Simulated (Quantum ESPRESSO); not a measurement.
# Neighbours in BaPbO₃, shell by shell

BaPbO₃ (space group Imma, No. 74), with a = 6.025 Å, b = 8.519 Å and c = 6.115 Å. This is the relaxed structure, by PBEsol in Quantum ESPRESSO.

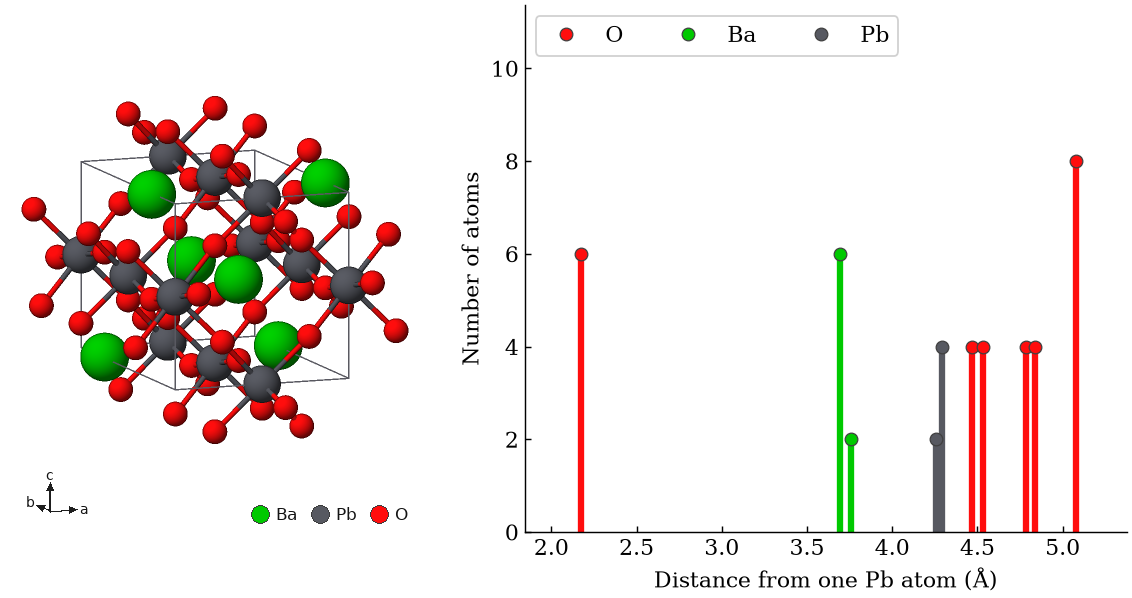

Counting outward from one Pb, the atoms come in shells: 6 O at 2.17 Å, 6 Ba at 3.69 Å, 2 Ba at 3.76 Å and 2 Pb at 4.26 Å. A pair distribution function has its peaks at these distances, each broadened by the atoms' motion. The nearest other Pb atoms lie 4.26 Å away, 1.96 times as far as the first shell.

```
distance (Å)  element  atoms
       2.173        O      6
       3.691       Ba      6
       3.756       Ba      2
       4.259       Pb      2
       4.292       Pb      4
       4.467        O      4
       4.530        O      4
       4.782        O      4
       4.839        O      4
       5.076        O      8
```

Measured cost: 15 min on 4 MPI ranks of Arm Neoverse V2, shared host (Quantum ESPRESSO's pw.x, cell relaxation, PBEsol, BaPbO3, 10 atoms, k-mesh 6×6×6, cutoff 544.2 eV).

[This study's Quantum ESPRESSO runs used version 7.5.]
